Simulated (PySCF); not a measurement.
**CH3F (SMILES CF): BLYP/def2-TZVPP**

What is the energy change on altering one bond length of CH3F at BLYP/def2-TZVPP? 

The calculation is run with PySCF 2.14.0.

1 further run of the same task is left out (set aside as unsound or not needed).

**Experimental background.**

From NIST CCCBDB, for the gas: dipole moment 1.85 D.

How close the calculation comes is told below.

### Step 1. The system as given

The species is CH3F (5 atoms), meant as a singlet with charge 0. As SMILES, `CF`. Geometry: relaxed at PBE0-D4/def2-TZVP.

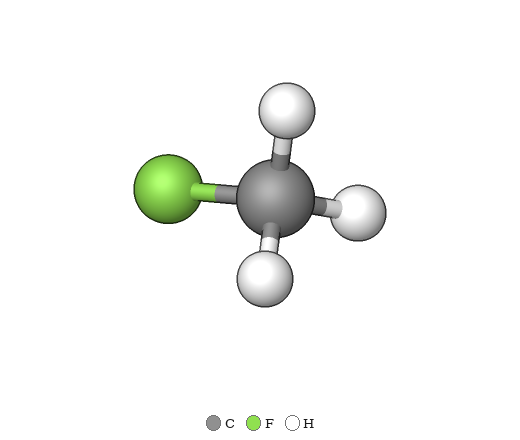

The structure, seen from a chosen angle (carbon grey, fluorine green, hydrogen white).

### Step 2. A single-point energy at BLYP/def2-TZVPP

job.py reads:

```python
from pyscf import gto, dft

mol = gto.M(
    atom='''
C     -0.050700     0.032900     0.007800
F      1.094100    -0.710500    -0.168600
H     -0.918700    -0.626900    -0.058000
H     -0.104800     0.796000    -0.772000
H     -0.019800     0.508500     0.990700
''',
    max_memory=1860,
    basis='def2-tzvpp',
    verbose=3,
    spin=0,
)

mf = dft.RKS(mol, xc='blyp')
mf.conv_tol = 1e-10
mf.grids.level = 5
mf.kernel()
if not mf.converged:
    mf = mf.newton().run(mf.mo_coeff, mf.mo_occ)

energy = mf.e_tot
print('Final energy', energy)
```

On the command line:

```
$ OMP_NUM_THREADS=1 python job.py
```

What it wrote:

```text
converged SCF energy = -139.77158831223
Final energy -139.77158831223022
```

It took 14 s on 1 thread of Arm Neoverse N1, shared host; peak memory 0.51 GiB.

### Step 3. The distorted shape at the same level

input.py reads:

```python
from pyscf import gto, dft

mol = gto.M(
    atom=[
    ('C', (-0.034471, -0.196017, 0.241726)),
    ('F', (1.110329, -0.939417, 0.065326)),
    ('H', (-0.902471, -0.855817, 0.175926)),
    ('H', (-0.104800, 0.796000, -0.772000)),
    ('H', (-0.003571, 0.279583, 1.224626)),
],
    verbose=3,
    max_memory=1860,
    charge=0,
    basis='def2-tzvpp',
)

mf = dft.RKS(mol)
mf.xc = 'blyp'
mf.conv_tol = 1e-10
mf.grids.level = 5
mf.kernel()
if not mf.converged:
    mf = mf.newton().run(mf.mo_coeff, mf.mo_occ)

energy = mf.e_tot
print(f'total energy: {energy:.8f} hartree')
```

On the command line:

```
$ OMP_NUM_THREADS=1 python input.py
```

What it wrote:

```text
converged SCF energy = -139.738733503491
total energy: -139.73873350 hartree
```

Run time: 15 s. Hardware: 1 thread of Arm Neoverse N1, shared host; peak memory 0.51 GiB.

### Step 4. Summary of results

At BLYP/def2-TZVPP:

| quantity | value |
| --- | --- |
| first shape: total energy | -139.77159 Eh |
| first shape: dipole moment | 1.70 D |
| first shape: HOMO energy | -7.91 eV |
| first shape: LUMO energy | 0.76 eV |
| first shape: HOMO–LUMO gap | 8.67 eV |
| distorted shape: total energy | -139.73873 Eh |
| distorted shape: dipole moment | 1.53 D |
| distorted shape: HOMO energy | -7.61 eV |
| distorted shape: LUMO energy | -0.25 eV |
| distorted shape: HOMO–LUMO gap | 7.36 eV |
| energy change with the C1–H4 bond stretched from 1.092 to 1.420 Å | 0.894 eV |

With the C1–H4 bond stretched from 1.092 to 1.420 Å the energy rises by 0.89 eV (20.6 kcal/mol). The first shape isn't relaxed at this level, so the change isn't measured from a minimum. Experiment gives 1.85 D for the dipole moment (NIST CCCBDB), so the computed value is 0.15 D (8 %) too low. Mulliken charges (distorted shape) run from -0.23 on F2 to +0.12 on H3; they depend strongly on the basis.
